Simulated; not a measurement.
CH3BF2Si: single-point calculation

- system: CH3BF2Si
- method: RKS SPW92/cc-pVTZ-rifit

Some settings of this run were made unusual or wrong on purpose. The geometry comes from this level: PBE0-D4/def2-TZVP. Figures and captions count atoms from 1; the log counts them from 0 in places.

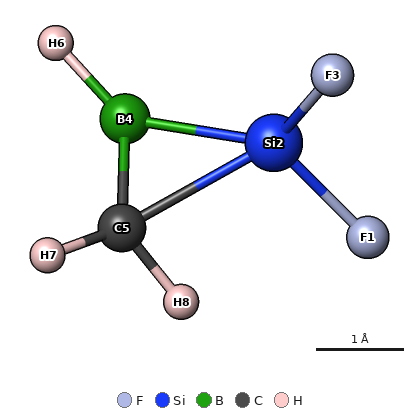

Fig. 1: The structure as given in the input (ball-and-stick view, seen at a tilt; atoms are numbered from 1 in the order of the input). Bond lengths as drawn: B–C 1.49 Å, B–H 1.19 Å, B–Si 1.87 Å, C–H 1.09 to 1.10 Å, C–Si 2.01 Å and F–Si 1.58 to 1.59 Å.

**Input**
```yaml
crystal:
  periodic: [false, false, false]
  atoms:
    - {symbol: F, position_ang: [2.092051, 0.667824, -0.426361]}
    - {symbol: Si, position_ang: [0.881256, 0.272922, 0.519489]}
    - {symbol: F, position_ang: [1.556707, -0.602529, 1.652954]}
    - {symbol: B, position_ang: [-0.937779, 0.647660, 0.332882]}
    - {symbol: C, position_ang: [-0.581219, -0.364915, -0.699358]}
    - {symbol: H, position_ang: [-1.905962, 0.740710, 1.009888]}
    - {symbol: H, position_ang: [-1.246724, -1.166268, -1.016400]}
    - {symbol: H, position_ang: [0.233868, -0.252404, -1.428893]}
basis:
  gaussian: {orbitals: cc-pVTZ-rifit}
hamiltonian: {xc: {name: SPW92}}
output: {forces: true}
```

Hardware: 2 threads of Intel Xeon, 15 GiB of memory available, shared host.

Run as:
```bash
dft run in.yaml --threads 2 --pin off --events-out ev --progress --plain --max-ram 4352MiB
```

**The program's output**
```
Functional definition: SPW92
  name "SPW92"
  cite "Dirac, Proc. Camb. Phil. Soc. 26, 376 (1930) doi:10.1017/S0305004100016108"
  cite "Slater, Phys. Rev. 81, 385 (1951) doi:10.1103/PhysRev.81.385"
  cite "Perdew & Wang, Phys. Rev. B 45, 13244 (1992) doi:10.1103/PhysRevB.45.13244"
  exchange = slater_x
  correlation = pw_c
1542 factors; their error is unknown
mean field evaluation 1: about -14829.8210 eV, gradient 4.6e1 eV
mean field evaluation 2: about -14809.9737 eV, gradient 9.2e1 eV
mean field evaluation 4: about -14835.0426 eV, gradient 7.4e0 eV
mean field evaluation 8: about -14835.1236 eV, gradient 8.9e-2 eV
mean field evaluation 16: about -14835.1178 eV, gradient 3.4e-4 eV
mean field -14835.11777041 eV, -545.1805224584 hartree, gradient 1.5e-5 eV, S^2 0.000000; 0 other end points of the search recorded, 0 dependent functions left out
the calculation of the forces begins
reference -14835.11778735 eV, -545.1805230812 hartree; 23, 23 occupied and 513, 513 virtual orbitals, 1542 factors
Total energy: -14835.11778735 eV, -545.1805230812 hartree
Atom 0 at     2.092051     0.667824    -0.426361 Å, force    -2.790301    -0.838039     1.891630 eV/Å
Atom 1 at     0.881256     0.272922     0.519489 Å, force     3.487958    -1.089569     0.258187 eV/Å
Atom 2 at     1.556707    -0.602529     1.652954 Å, force    -1.625258     1.902334    -2.497855 eV/Å
Atom 3 at    -0.937779     0.647660     0.332882 Å, force     0.541279    -0.415958    -0.219126 eV/Å
Atom 4 at    -0.581219    -0.364915    -0.699358 Å, force     0.137337     0.452639     0.626606 eV/Å
Atom 5 at    -1.905962     0.740710     1.009888 Å, force     0.139440    -0.048728    -0.110714 eV/Å
Atom 6 at    -1.246724    -1.166268    -1.016400 Å, force     0.016651     0.032366    -0.020030 eV/Å
Atom 7 at     0.233868    -0.252404    -1.428893 Å, force     0.092894     0.004956     0.071302 eV/Å
Dipole moment:     0.093276    -0.149708    -0.147235 e Å
```

**What the run reported**

| quantity | value |
| --- | --- |
| outcome | converged |
| total energy | −14835.1178 eV |
| SCF solution under orbital rotations | stable |
| largest force (length of the vector) | 3.663 eV/Å |
| dipole moment | 1.10 D |
| wall time | 4.6 s (CPU time 8.6 s) |
| peak memory | 1.2 GiB |

**Diagnosis**

A setting was made wrong on purpose: basis. The program still converged, but the numbers can't be taken as results for the intended system.
